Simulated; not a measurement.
# Mg_i in MgH₂: formation energy and charge states

A Mg interstitial, placed in a void with 6 neighbours (Mg_i) in MgH₂ (Pbcn), in a supercell of 96 atoms. The energies are r²SCAN results of an electronic-structure code, at geometries from PBEsol. Formation energies are given under H-rich conditions. The solid line is the lowest formation energy, dotted lines continue each charge state, and the slope is the charge.

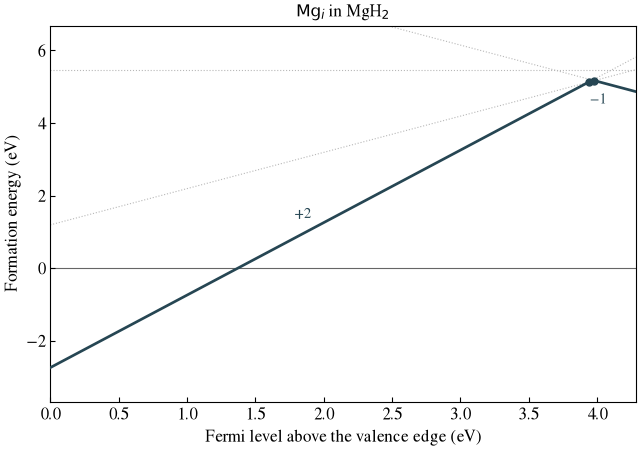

From the valence edge to the conduction edge the lowest charge state goes +2 → +1 → −1. The transition levels are ε(+2/+1) = 3.94 eV and ε(+1/−1) = 3.98 eV above the valence edge. 0 is never the lowest state: the defect goes from +1 straight to −1, which is called negative-U behaviour. The range of +1 is narrower than the shift that the finite-size corrections give these levels, so it is uncertain. The formation energy is negative below about 1.4 eV; the crystal would take up the defect until the Fermi level leaves that range.

Charge states from +2 to −1 were run. Only this site was run; in some charge states another one may be lower. Charged states carry corrections for the periodic images and the potential's zero, of up to 1.09 eV. The gap is 4.28 eV in r²SCAN, as a rule still less than the measured one. The host's structure is taken as given; whether MgH₂ has it at room conditions isn't tested. Compounds other than the host aren't considered in these limits.

Unless a measurement is named, the values are calculated.

Wall times in the study that this comes from, which may hold more runs than are used here, all on 4 threads of Arm Neoverse V2, shared host:

| run | level | formula | atoms | charge | k-mesh | cutoff | wall time |
| --- | --- | --- | --- | --- | --- | --- | --- |
| SCF and fields at the nuclei | r2SCAN, spin-polarised | Mg33H64 | 97 | -1 | 1×1×1 | 500 eV | 1.8 min |
| SCF | r2SCAN | Mg33H64 | 97 | 0 | 1×1×1 | 500 eV | 34 s |
| SCF and fields at the nuclei | r2SCAN, spin-polarised | Mg33H64 | 97 | +1 | 1×1×1 | 500 eV | 1.7 min |
| SCF | r2SCAN | Mg33H64 | 97 | +2 | 1×1×1 | 500 eV | 32 s |
| SCF and fields at the nuclei | r2SCAN, spin-polarised | Mg33H64 | 97 | 0 | 1×1×1 | 500 eV | 2.1 min |
| SCF and bands | r2SCAN | MgH2 | 12 | 0 | 2×2×2 | 500 eV | 39 s |
| place-levels (post-processing) | r2SCAN | Mg33H64 | 97 | 0 | – | – | 0.34 s |

Each time is that of one step. Some steps read the files of earlier runs, which need not all be listed here.
